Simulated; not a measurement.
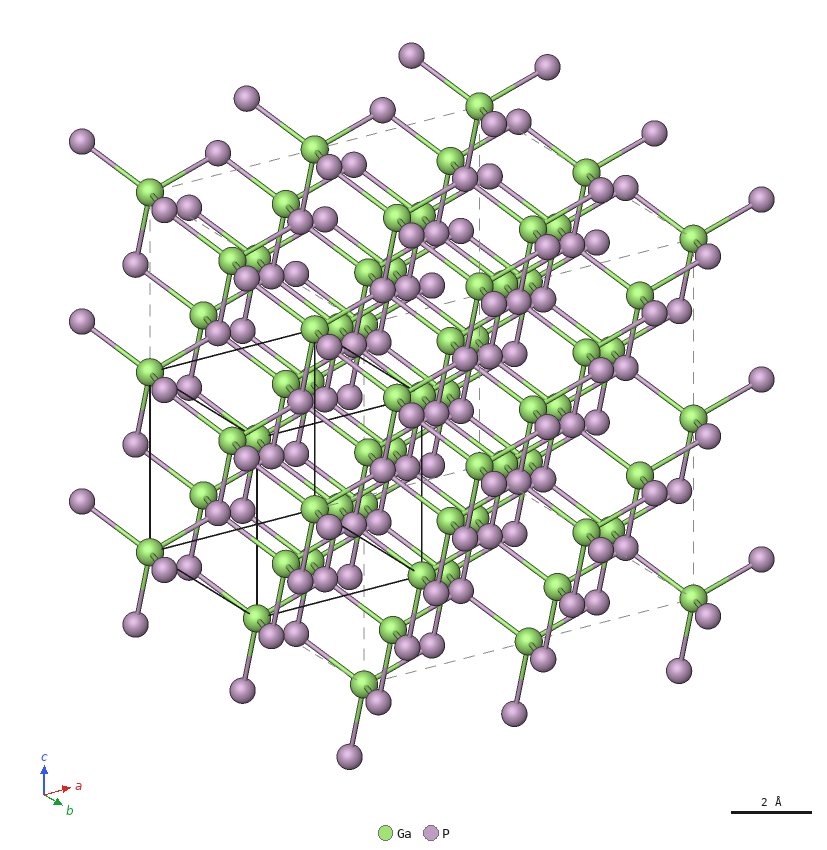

We look at a ball-and-stick model of the crystal from a general direction. Solid lines give the conventional unit cell, repeated here 2×2×2 times. Some atoms of the next cells are drawn as well.

GaP, space group F-43m (No. 216), a = 4.95 Å, b = 4.95 Å, c = 4.95 Å, α = 90.00°, β = 90.00°, γ = 90.00°.

The calculation used DFT LDA, scalar-relativistic, plane waves, PAW, with an energy cutoff of 420 eV, k-points about 0.25 Å⁻¹ apart, no spin polarisation.

**Is the electronic structure metallic or gapped?**

A semiconductor at this level, with a gap of 0.78 eV on the k-mesh (the true edges may lie between mesh points, so the gap can be somewhat smaller).

The structure comes from a structure as deposited in the Crystallography Open Database. It was relaxed with DFT LDA, scalar-relativistic, plane waves, PAW under a constraint or pressure on the cell, so some stress remains.

At this level of theory the cell isn't at rest (compressed, at 40 GPa), so its distances can differ from those at equilibrium, the more so the softer the solid.

Run time: the LDA cell relaxation behind this (2 atoms in its input) needed 20 s on one thread of Intel Xeon Platinum 8259CL (Skylake/Cascade Lake), with a peak memory of 0.36 GiB. The host was shared, so the time is rough. The program was a development build.
